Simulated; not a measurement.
# GeSb2Te4: a trial structure relaxed, part 2 of 3

Aim: relax GeSb2Te4 from this start, structure listed in a database for this formula (R-3m, No. 166), and see where it ends.

DFT PBE, scalar-relativistic, plane waves, PAW. Earlier steps stand in the parts before.

### 3 Relaxing cell and atoms

File input.yaml:

```yaml
crystal:
  lattice:
    - [2.1592890373, 1.246666107, 13.2280394098]
    - [-2.1592890373, 1.246666107, 13.2280394098]
    - [0.0, -2.4933322139, 13.2280394098]
  atoms:
    - { symbol: Ge, position: [0.0, 0.0, 0.0] }
    - { symbol: Sb, position: [0.140589, 0.140589, 0.140589] }
    - { symbol: Sb, position: [0.859411, 0.859411, 0.859411] }
    - { symbol: Te, position: [0.430317, 0.430317, 0.430317] }
    - { symbol: Te, position: [0.569683, 0.569683, 0.569683] }
    - { symbol: Te, position: [0.291028, 0.291028, 0.291028] }
    - { symbol: Te, position: [0.708972, 0.708972, 0.708972] }
basis:
  ecutwfc: 420
kpoints:
  mp_grid: { grid: [12, 12, 12] }
hamiltonian:
  xc: pbe
scf:
  occupations: { method: gaussian, width: 0.1 }
output:
  forces: true
  stress: true
  eigenvalues: true
  write_density: true
  write_potential: true
  elf: true
  volumetric_format: npy
relax:
  adjacent_minimum: "off"
  f_tol: 0.01
  max_steps: 80
  cell: { stress_tol: 0.05 }
```

On the command line:

```
$ dft run input.yaml --threads 4 --pin off --max-ram 10240MiB --backend cpu --events-out ev --progress --plain --runs-dir out
```

Log:

```text
Warning: RAYON_NUM_THREADS=4 ignored (pool sized by the plan → 4); use --threads N
basis.fft_grid_basis auto: the FFT boxes are laid along the combinations [[1, -1, 0], [0, 1, 0], [0, -1, 1]] of the cell's own vectors, 4.319, 13.461 and 4.319 Å long. The dense box has 30×90×30 points. Along the cell's own vectors, as sized, it would have 90×90×90, 9.00 times as many. Of the 12 symmetry operations that the crystal satisfies within crystal.symmetry.tolerance (time reversal apart; of a slab, those that keep its plane) the dense box along the cell's own vectors carries 12, and the one as laid loses 8 of those. basis.fft_grid_basis: typed keeps the cell's own vectors: state it where this run's energies or levels are differenced outside the engine with another run's, or held beside a run that keeps those vectors. Those combinations have planes normal to reciprocal vector 3, as the cell's own vectors have. Each planar average written beside output.write_density, output.write_potential has a row for each plane of the box: 30. The volumetric files lie along those combinations, not along the cell's own vectors: a cube or XSF file states them, and fields.json those of NumPy files.
Engine: dft, x86_64-unknown-linux-gnu
Pseudopotentials: kind: paw
Pseudopotential: Ge, paw, valence charge 14, recommended cutoff 420 eV (normal), Ge.paw
Pseudopotential: Sb, paw, valence charge 15, recommended cutoff 420 eV (normal), Sb.paw
Pseudopotential: Te, paw, valence charge 16, recommended cutoff 420 eV (normal), Te.paw
Functional definition: PBE
  parameter kappa = 0.804
  parameter beta = 0.06672455060314922
  exchange = pbe_x(kappa = kappa, mu = beta*pi^2/3)
  correlation = pbe_c(beta = beta)
Crystal: 7 atoms, lattice volume = 213.652 Å³
Basis set: ecut = 420 eV, 4191 PW (Γ), FFT grids on a1−a2, a2, −a2+a3, exchange–correlation on 60×180×60 points (8 copies of the dense FFT grid, shifted against one another)
Bands: 65, of which v1, the nominal top of the filled ones, is band 54 counted from 1 (53 counted from 0)
Symmetry: 12 space group operations
Space group: R-3m (ITA 166), of the structure as read, at distance tolerance 6.0e-5 Å
k-points: 189 of 1728
Non-local potential: Ge, projectors of the file, l = 0: 2, l = 1: 2, l = 2: 3, l = 3: 1
Non-local potential: Sb, projectors of the file, l = 0: 2, l = 1: 2, l = 2: 2, l = 3: 2
Non-local potential: Te, projectors of the file, l = 0: 2, l = 1: 2, l = 2: 2, l = 3: 2
PAW form: soft (Blöchl's): semilocal exchange-correlation on the pseudo side does not see the compensation charge
PAW one-centre angular grid: Ge, 590 points (default); XC on 64 Gauss nodes
PAW one-centre angular grid: Sb, 590 points (default); XC on 64 Gauss nodes
PAW one-centre angular grid: Te, 590 points (default); XC on 64 Gauss nodes
Initial density: superposition of atomic densities (neutral atoms: chi_scale 0, normalization atom), corrected by the library's trained network
Initial wavefunctions: pseudopotential atomic-orbital guess
Functional: x = pbe(κ = 0.804, μ = 0.2195149727645171), c = pbe(β = 0.06672455060314922)
SCF iter   1: F=—  HF=-45183.759939 eV  |F-HF|=—  |Δ(HF+E_count)|=         —  Δρ=2.69e-3  dr2=1.43e-1  ethr=1.77e-3  ⟨swp⟩=8.0  Hψ=48722  notcnv=0  defer=10
preconditioner: auto → Kerker (q_TF=auto, 2.435 Å⁻¹)  [metal: Δε(μ)=0.009 eV  Ē_g=8.195 eV  σ=0.100 eV  W_gap=0.05  n_scr=58 (ndim 8)  ℏωp=15.7 eV  f_vac=0.009  D(μ)=1.13/eV (n_scr^D=4)]
SCF iter   2: F=—  HF=-45183.747857 eV  |F-HF|=—  |Δ(HF+E_count)|=   1.21e-2  Δρ=1.40e-3  dr2=4.68e-2  ethr=1.33e-4  ⟨swp⟩=1.5  Hψ=14497  notcnv=0  defer=22
SCF iter   3: F=—  HF=-45183.744512 eV  |F-HF|=—  |Δ(HF+E_count)|=   3.35e-3  Δρ=4.53e-4  dr2=3.87e-3  ethr=4.33e-5  ⟨swp⟩=1.5  Hψ=11857  notcnv=0  defer=22
SCF iter   4: F=—  HF=-45183.744192 eV  |F-HF|=—  |Δ(HF+E_count)|=   3.20e-4  Δρ=2.48e-4  dr2=7.30e-4  ethr=3.58e-6  ⟨swp⟩=2.0  Hψ=15869  notcnv=0  defer=22
SCF iter   5: F=—  HF=-45183.744175 eV  |F-HF|=—  |Δ(HF+E_count)|=   1.69e-5  Δρ=1.34e-4  dr2=1.15e-4  ethr=6.76e-7  ⟨swp⟩=2.2  Hψ=15427  notcnv=0  defer=22
SCF iter   6: F=—  HF=-45183.744149 eV  |F-HF|=—  |Δ(HF+E_count)|=   2.59e-5  Δρ=6.59e-5  dr2=1.87e-5  ethr=1.06e-7  ⟨swp⟩=2.0  Hψ=16223  notcnv=0  defer=22
SCF iter   7: F=—  HF=-45183.744070 eV  |F-HF|=—  |Δ(HF+E_count)|=   7.88e-5  Δρ=1.99e-5  dr2=1.40e-6  ethr=1.73e-8  ⟨swp⟩=2.0  Hψ=16380  notcnv=0  defer=22
SCF iter   8: F=—  HF=-45183.744071 eV  |F-HF|=—  |Δ(HF+E_count)|=   8.96e-7  Δρ=6.12e-6  dr2=1.74e-7  ethr=1.30e-9  ⟨swp⟩=2.0  Hψ=21021  notcnv=0  defer=23
SCF iter   9: F=-45183.744071 eV  HF=-45183.744071 eV  |F-HF|=1.75e-9  |Δ(HF+E_count)|=   9.73e-8  Δρ=2.33e-6  dr2=2.39e-8  ethr=9.26e-11  ⟨swp⟩=15.3  Hψ=91615  notcnv=0
SCF 1 converged in 9 iterations: F = -45183.744071 eV  dr2 = 2.39e-8
relax step   1: F+E_penalty+E_count = -45183.74407141 eV  Δ(F+E_penalty+E_count) = +0.000e0 eV  max|allowed force component| = 1.335e-1 eV/Å  Δτ_max = 0.0000 Å  P = -0.045 GPa  Ω = 213.652 Å³  (9 SCF iters, dr2 threshold 1.00e-7 eV, accepted)
Crystal: 7 atoms, lattice volume = 213.613 Å³
Basis set: ecut = 420 eV, 4189 PW (Γ), FFT grids on a1−a2, a2, −a2+a3, exchange–correlation on 60×180×60 points (8 copies of the dense FFT grid, shifted against one another)
Initial density: handed on by an earlier stage of this run
Initial wavefunctions: those handed on with the density
iter 1 solved again at ethr=1.27e-5 eV; its pass at ethr=3.10e-3 eV (dr2=1.37e-2 eV) is discarded
SCF iter   1: F=—  HF=-45183.748356 eV  |F-HF|=—  |Δ(HF+E_count)|=         —  Δρ=1.09e-3  dr2=1.31e-2  ethr=1.27e-5  ⟨swp⟩=1.5  Hψ=55852  notcnv=0
preconditioner: auto → LDOS  [metal: Δε(μ)=0.012 eV  Ē_g=8.200 eV  σ=0.100 eV  W_gap=0.07  n_scr=58 (ndim 8)  ℏωp=15.7 eV  f_vac=0.010  D(μ)=1.79/eV (n_scr^D=4)  β→1.0]
SCF iter   2: F=—  HF=-45183.748944 eV  |F-HF|=—  |Δ(HF+E_count)|=   5.88e-4  Δρ=9.64e-4  dr2=2.64e-2  ethr=1.22e-5  ⟨swp⟩=2.0  Hψ=15294  notcnv=0
SCF iter   3: F=—  HF=-45183.747201 eV  |F-HF|=—  |Δ(HF+E_count)|=   1.74e-3  Δρ=1.92e-4  dr2=6.71e-4  ethr=1.22e-5  ⟨swp⟩=1.8  Hψ=13106  notcnv=0
SCF iter   4: F=—  HF=-45183.747011 eV  |F-HF|=—  |Δ(HF+E_count)|=   1.90e-4  Δρ=5.62e-5  dr2=6.42e-6  ethr=6.21e-7  ⟨swp⟩=2.0  Hψ=21759  notcnv=0
SCF iter   5: F=-45183.747010 eV  HF=-45183.747010 eV  |F-HF|=7.55e-8  |Δ(HF+E_count)|=   3.23e-7  Δρ=1.16e-5  dr2=3.10e-7  ethr=6.48e-10  ⟨swp⟩=13.6  Hψ=106336  notcnv=0
SCF 2 converged in 5 iterations: F = -45183.747010 eV  dr2 = 3.10e-7
  Residual-converged pass: ⟨swp⟩=1.0  Hψ=13046  notcnv=0  max |occ|·‖R‖ = 7.1e-9 eV (tolerance 1.0e-8 eV)  dr2=3.10e-7  dr2_onsite=3.09e-8  max |Δocc| = 1.4e-10
relax step   2: F+E_penalty+E_count = -45183.74701033 eV  Δ(F+E_penalty+E_count) = -2.939e-3 eV  max|allowed force component| = 9.237e-2 eV/Å  Δτ_max = 0.0540 Å  P = -0.106 GPa  Ω = 213.613 Å³  energy of the carried Pulay correction = +6.968e-6 eV  (5 SCF iters, dr2 threshold 7.00e-7 eV, accepted)
Crystal: 7 atoms, lattice volume = 213.182 Å³
iter 1 solved again at ethr=1.37e-6 eV; its pass at ethr=3.10e-3 eV (dr2=1.48e-3 eV) is discarded
SCF iter   1: F=—  HF=-45183.750080 eV  |F-HF|=—  |Δ(HF+E_count)|=         —  Δρ=4.49e-4  dr2=1.49e-3  ethr=1.37e-6  ⟨swp⟩=2.3  Hψ=54865  notcnv=0
preconditioner: auto → Kerker (q_TF=auto, 2.436 Å⁻¹)  [metal: Δε(μ)=0.010 eV  Ē_g=8.211 eV  σ=0.100 eV  W_gap=0.05  n_scr=58 (ndim 8)  ℏωp=15.7 eV  f_vac=0.010  D(μ)=1.59/eV (n_scr^D=4)]
SCF iter   2: F=—  HF=-45183.749992 eV  |F-HF|=—  |Δ(HF+E_count)|=   8.83e-5  Δρ=2.69e-4  dr2=5.45e-4  ethr=1.37e-6  ⟨swp⟩=1.0  Hψ=12285  notcnv=0
SCF iter   3: F=—  HF=-45183.749951 eV  |F-HF|=—  |Δ(HF+E_count)|=   4.06e-5  Δρ=6.31e-5  dr2=4.85e-5  ethr=5.05e-7  ⟨swp⟩=1.0  Hψ=12286  notcnv=0
SCF iter   4: F=—  HF=-45183.749830 eV  |F-HF|=—  |Δ(HF+E_count)|=   1.21e-4  Δρ=3.35e-5  dr2=1.10e-5  ethr=4.49e-8  ⟨swp⟩=2.0  Hψ=16805  notcnv=0
SCF iter   5: F=—  HF=-45183.749830 eV  |F-HF|=—  |Δ(HF+E_count)|=   3.93e-7  Δρ=1.68e-5  dr2=1.84e-6  ethr=1.02e-8  ⟨swp⟩=2.0  Hψ=16654  notcnv=0
SCF iter   6: F=—  HF=-45183.749830 eV  |F-HF|=—  |Δ(HF+E_count)|=   2.82e-7  Δρ=7.55e-6  dr2=6.25e-7  ethr=4.94e-10  ⟨swp⟩=11.6  Hψ=100370  notcnv=0
SCF iter   7: F=-45183.749830 eV  HF=-45183.749830 eV  |F-HF|=4.16e-9  |Δ(HF+E_count)|=   1.13e-8  Δρ=2.15e-6  dr2=1.94e-8  ethr=4.94e-10  ⟨swp⟩=9.1  Hψ=74349  notcnv=0
SCF 3 converged in 7 iterations: F = -45183.749830 eV  dr2 = 1.94e-8
relax step   3: F+E_penalty+E_count = -45183.74982975 eV  Δ(F+E_penalty+E_count) = -2.819e-3 eV  max|allowed force component| = 9.757e-3 eV/Å  Δτ_max = 0.0231 Å  P = +0.006 GPa  Ω = 213.182 Å³  energy of the carried Pulay correction = +8.268e-5 eV  (7 SCF iters, dr2 threshold 5.33e-7 eV, accepted)
Initial wavefunctions: pseudopotential atomic-orbital guess (no wavefunctions were taken with the density)
iter 1 solved again at ethr=3.13e-7 eV; its pass at ethr=3.10e-3 eV (dr2=3.38e-4 eV) is discarded
SCF iter   1: F=—  HF=-45183.749659 eV  |F-HF|=—  |Δ(HF+E_count)|=         —  Δρ=7.58e-5  dr2=2.78e-7  ethr=3.13e-7  ⟨swp⟩=3.8  Hψ=80486  notcnv=0
eigensolver tolerance schedule: the retry pair's looser diagonalisation over-reported the residual by 1213.48 of it (diagonalisation noise at 0.14 of the residual, at the tolerance the schedule requests for it); recorded, not acted on — ethr = c·dr2/N_el stays at c = 1.0e-1
preconditioner: auto → LDOS  [metal: Δε(μ)=0.014 eV  Ē_g=8.211 eV  σ=0.100 eV  W_gap=0.08  n_scr=58 (ndim 8)  ℏωp=15.7 eV  f_vac=0.010  D(μ)=1.63/eV (n_scr^D=4)  β→1.0]
SCF iter   2: F=—  HF=-45183.749745 eV  |F-HF|=—  |Δ(HF+E_count)|=   8.64e-5  Δρ=1.88e-6  dr2=2.50e-8  ethr=2.57e-10  ⟨swp⟩=2.9  Hψ=24786  notcnv=0
preconditioner: auto → Kerker (q_TF=auto, 2.436 Å⁻¹)  [metal: Δε(μ)=0.014 eV  Ē_g=8.211 eV  σ=0.100 eV  W_gap=0.08  n_scr=58 (ndim 8)  ℏωp=15.7 eV  f_vac=0.010  D(μ)=1.63/eV (n_scr^D=4)  β→0.5]
SCF iter   3: F=—  HF=-45183.749745 eV  |F-HF|=—  |Δ(HF+E_count)|=   7.67e-8  Δρ=1.56e-6  dr2=2.58e-9  ethr=2.32e-11  ⟨swp⟩=2.3  Hψ=20598  notcnv=0
SCF iter   4: F=—  HF=-45183.749745 eV  |F-HF|=—  |Δ(HF+E_count)|=   7.42e-8  Δρ=2.77e-7  dr2=5.72e-10  ethr=2.39e-12  ⟨swp⟩=1.7  Hψ=12627  notcnv=0
SCF iter   5: F=-45183.749745 eV  HF=-45183.749745 eV  |F-HF|=2.18e-11  |Δ(HF+E_count)|=  1.31e-10  Δρ=9.49e-8  dr2=3.62e-11  ethr=1.00e-12  ⟨swp⟩=7.8  Hψ=66242  notcnv=0
SCF 4 converged in 5 iterations: F = -45183.749745 eV  dr2 = 3.62e-11
relax step   4: F+E_penalty+E_count = -45183.74974518 eV  Δ(F+E_penalty+E_count) = +8.456e-5 eV  max|allowed force component| = 9.768e-3 eV/Å  Δτ_max = 0.0000 Å  P = +0.006 GPa  Ω = 213.182 Å³  stress off target by 5.87e-3 GPa  SCF on the basis re-selected at this cell (its energy is not comparable with the rows above)  (5 SCF iters)
basis re-selected at this cell: Δ(F+E_penalty+E_count) = +8.456e-5 eV, ΔP = +0.000 GPa vs the last step (what re-selecting the basis moved, of the pressure what is left beyond the Pulay correction that the steps carried, after the strain that the cell walked since its last selection, with what the two solves' SCF thresholds leave and, on support functions, any second-order correction that the steps lacked; it is no measure of the basis error at this ecutwfc). This SCF's stress stands 5.87e-3 GPa from its target on what of the cell is left free (relax.cell.stress_tol is 5.00e-2 GPa) and its largest allowed force component is 9.77e-3 eV/Å (relax.f_tol is 1.00e-2 eV/Å): within both
SCF converged after 5 iterations
Free energy (F): -45183.749745 eV
Harris-Foulkes:  -45183.749745 eV  (|F-HF|=2.18e-11)
Internal energy: -45183.741603 eV  (E = F + TS)
E sigma→0 (E₀):  -45183.745674 eV
Entropy (-TS):   -0.008142 eV (-1.163 meV/atom)
Fermi energy:    9.414645 eV
--- Per-component energies (eV) ---
  E_band       = -1508.292699
  E_kinetic    = 1241.448012
  E_local      = -10394.265767  (includes V_loc(G=0)·N_el)
  E_nonlocal   = -103.963282
  E_hartree    = 5614.543283
  E_xc         = -847.820738
  E_vxc        = -670.923891  (∫ρ·V_xc dr)
  E_paw        = -29813.235467  (= ΣΔE_a)
  E_vpaw       = -2809.674125  (= ΣTr[D̂ρ^β])
  E_aug_tail   = -0.000494  (compensation charges beyond the density's cutoff)
  E_ewald      = -10880.447152
  E_smearing   = -0.008142  (= −TS)
  E_closure    = 0.000000  (closes the sum)
  Σ components = -45183.749745   (vs F -45183.749745, Δ=0.00e0)
--- Forces (eV/Å), atoms counted from 1 ---
  atom   1  Ge    -0.00000000     0.00000000    -0.00000000
  atom   2  Sb     0.00000000     0.00000000     0.00976795
  atom   3  Sb    -0.00000000    -0.00000000    -0.00976795
  atom   4  Te    -0.00000000    -0.00000000    -0.00834550
  atom   5  Te     0.00000000     0.00000000     0.00834550
  atom   6  Te    -0.00000000    -0.00000000    -0.00465810
  atom   7  Te     0.00000000     0.00000000     0.00465810
  max |Σ_I F_I| component: 1.16e-18 eV/Å
--- Stress (GPa, compression-positive) ---
        0.005874       0.000000       0.000000
        0.000000       0.005874      -0.000000
        0.000000      -0.000000       0.005235
  P = ⅓ Tr σ = 0.0057 GPa (0.057 kbar)
--- Band table (eV; the first three rows and the last of 189) ---
  k-point 0: bands = ["-28.1410", "-28.1410", "-28.1338", "-28.1338", "-28.1338", "-28.1338", "-28.1220", "-28.1220", "-28.1220", "-28.1220", "-27.3015", "-27.3013", "-27.2956", "-27.2956", "-27.2945", "-27.2945", "-27.2784", "-27.2784", "-27.2784", "-27.2784", "-19.9535", "-19.9535", "-19.9256", "-19.9256", "-19.9235", "-19.8971", "-19.8971", "-19.8920", "-19.8715", "-19.8715", "-15.2181", "-15.2181", "-15.2158", "-15.2116", "-15.2116", "-3.8120", "-3.4081", "-2.6275", "-1.2579", "-0.2741", "2.4093", "3.0153", "7.0254", "7.1744", "7.1744", "7.2433", "7.2433", "7.3261", "8.1291", "8.1291", "8.3167", "8.3167", "8.5348", "9.3190", "9.4862", "9.4862", "10.0868", "10.6195", "10.6195", "10.8368", "11.7184", "11.9759", "11.9759", "13.9619", "14.2515"]
  k-point 1: bands = ["-28.1410", "-28.1410", "-28.1338", "-28.1338", "-28.1338", "-28.1338", "-28.1220", "-28.1220", "-28.1219", "-28.1219", "-27.3015", "-27.3012", "-27.2957", "-27.2957", "-27.2945", "-27.2945", "-27.2784", "-27.2783", "-27.2783", "-27.2783", "-19.9534", "-19.9526", "-19.9256", "-19.9249", "-19.9229", "-19.8975", "-19.8972", "-19.8924", "-19.8728", "-19.8715", "-15.2183", "-15.2181", "-15.2157", "-15.2116", "-15.2115", "-3.7526", "-3.3569", "-2.5702", "-1.2351", "-0.2503", "2.3157", "2.9379", "6.5927", "6.7220", "6.7596", "6.9596", "7.1708", "7.4612", "7.8882", "8.1262", "8.2804", "8.6171", "8.6348", "9.3037", "9.3608", "9.5757", "10.0249", "10.9252", "11.1087", "11.3351", "11.7166", "11.9665", "11.9698", "13.7789", "14.0147"]
  k-point 2: bands = ["-28.1409", "-28.1408", "-28.1339", "-28.1339", "-28.1338", "-28.1338", "-28.1220", "-28.1220", "-28.1217", "-28.1217", "-27.3013", "-27.3011", "-27.2957", "-27.2957", "-27.2947", "-27.2945", "-27.2784", "-27.2783", "-27.2781", "-27.2780", "-19.9529", "-19.9497", "-19.9258", "-19.9230", "-19.9208", "-19.8985", "-19.8978", "-19.8932", "-19.8764", "-19.8715", "-15.2188", "-15.2180", "-15.2155", "-15.2116", "-15.2112", "-3.5772", "-3.2063", "-2.4045", "-1.1728", "-0.2004", "2.0455", "2.6927", "5.6432", "6.1630", "6.3888", "6.6159", "6.8325", "7.1049", "7.3439", "7.7476", "8.1036", "8.6029", "8.9746", "9.3708", "9.5344", "9.9230", "10.0075", "11.4166", "11.4841", "11.8453", "11.9987", "12.0526", "12.8114", "13.2257", "14.2083"]
  k-point 188: bands = ["-28.1410", "-28.1410", "-28.1338", "-28.1338", "-28.1338", "-28.1338", "-28.1220", "-28.1220", "-28.1220", "-28.1220", "-27.3015", "-27.3013", "-27.2956", "-27.2956", "-27.2945", "-27.2945", "-27.2784", "-27.2784", "-27.2784", "-27.2784", "-19.9535", "-19.9535", "-19.9256", "-19.9256", "-19.9235", "-19.8971", "-19.8971", "-19.8920", "-19.8715", "-19.8715", "-15.2181", "-15.2181", "-15.2158", "-15.2116", "-15.2116", "-3.7129", "-3.5991", "-2.3219", "-1.6988", "0.1375", "1.8678", "3.4525", "6.6419", "7.1822", "7.1822", "7.2364", "7.2364", "7.7343", "8.0273", "8.0273", "8.3771", "8.5263", "8.5263", "9.2394", "9.2394", "9.6417", "9.6760", "11.0137", "11.0137", "11.2444", "11.4330", "11.6495", "11.6495", "13.9054", "14.5237"]
--- Relaxed structure (3 steps of the walk, 3 accepted, 1 SCFs on fresh bases) ---
  F+E_penalty+E_count = -45183.74974518 eV   max|allowed force component| = 9.768e-3 eV/Å   (the final SCF, on the basis selected at the relaxed cell)
  cell:  # Å, volume = 213.1815 Å³
    - [2.162873966587819, 1.2487358668492874, 13.155172194352293]
    - [-2.162873966587819, 1.2487358668492874, 13.155172194352293]
    - [4.1352158119858254e-33, -2.49747173364885, 13.155172194357013]
  atoms:
    - { symbol: Ge, position: [7.493707321107881e-20, 7.493707321107866e-20, 7.493707321330466e-20] }
    - { symbol: Sb, position: [0.14076595105458922, 0.14076595105458922, 0.14076595105458925] }
    - { symbol: Sb, position: [0.8592340489454107, 0.8592340489454107, 0.8592340489454109] }
    - { symbol: Te, position: [0.4300276434464586, 0.4300276434464586, 0.43002764344645866] }
    - { symbol: Te, position: [0.5699723565535414, 0.5699723565535414, 0.5699723565535415] }
    - { symbol: Te, position: [0.2918072944827949, 0.2918072944827949, 0.29180729448279497] }
    - { symbol: Te, position: [0.708192705517205, 0.708192705517205, 0.7081927055172051] }
```

Run time: 3.2 min. Hardware: 4 threads of AMD EPYC 7R43 (Zen 3), shared host; peak memory 2 GiB.

Step by step:

| step | E - E(step 1) (eV/cell) | largest force component (eV/Å) | pressure (GPa) | volume (Å³) |
| --- | --- | --- | --- | --- |
| 1 | 0.0000 | 0.1335 | -0.05 | 213.65 |
| 2 | -0.0029 | 0.0924 | -0.11 | 213.61 |
| 3 | -0.0058 | 0.0098 | 0.01 | 213.18 |
| 4 | -0.0057 | 0.0098 | 0.01 | 213.18 |

Step 1 is the start. Step 4 repeats the geometry before it on a plane-wave basis chosen anew for that cell, so its energy need not be comparable with the rows above.

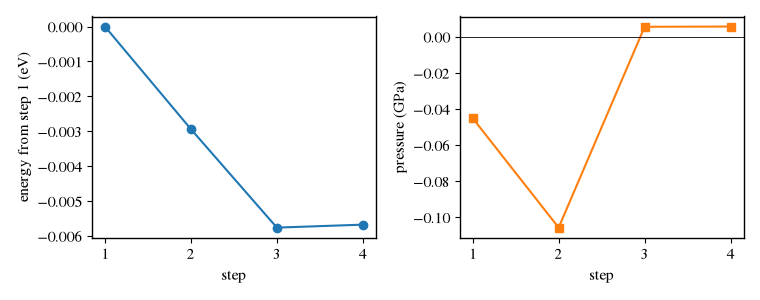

Energy and pressure along the relaxation.

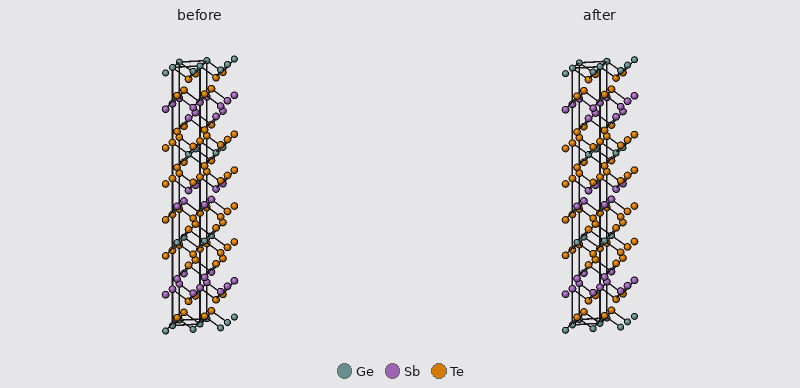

Before and after, at one scale.

Lengths and angles in the start's conventional setting:

|  | before | after | change |
| --- | --- | --- | --- |
| a (Å) | 4.319 | 4.326 | +0.2 % |
| b (Å) | 4.319 | 4.326 | +0.2 % |
| c (Å) | 39.684 | 39.466 | -0.6 % |
| volume (Å³/atom) | 30.52 | 30.45 | -0.2 % |
| shortest distance (Å) | 3.006 | 2.987 | -0.6 % |
| space group (0.01 Å) | R-3m | R-3m | same |

Forces and stress were held to the start's 12 operations: a distortion of lower symmetry was not tested.

Axes a, b and c in the maps are those of this run's conventional cell (a, b, c = 4.326, 4.326, 39.466 Å).

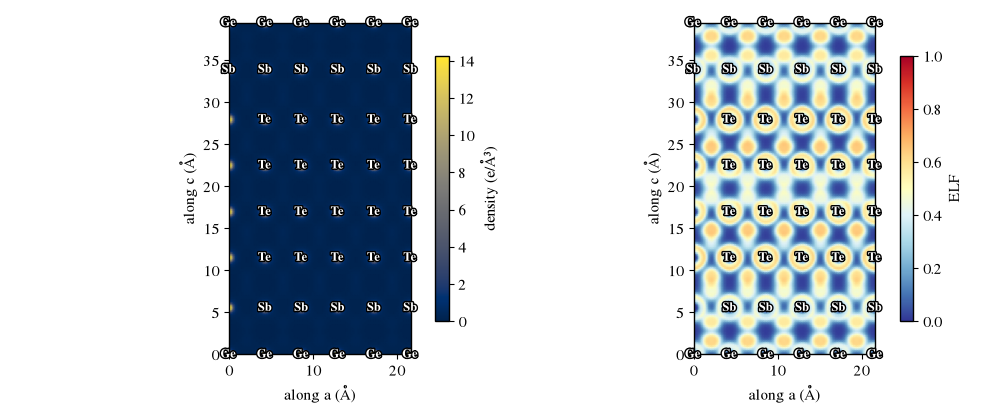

Density (left) and ELF (right) in a lattice plane of the grid's cell (edges 4.33 and 39.47 Å, at 0.000 of the third edge), which holds Ge and Sb and Te. Only atoms in the plane are labelled; the density scale stops at 14.26 e/Å³. Both are smooth fields of the valence electrons: close to the nuclei they are not physical.

Maxima of ELF outside the ion cores: 0.65 on the Te–Ge line, 1.3 Å from Te; 0.64 beside Te, off the lines to its neighbours, 1.3 Å from Te; 0.64 on the Te–Sb line, 1.3 Å from Te.

(Part 2 of 3 ends here.)
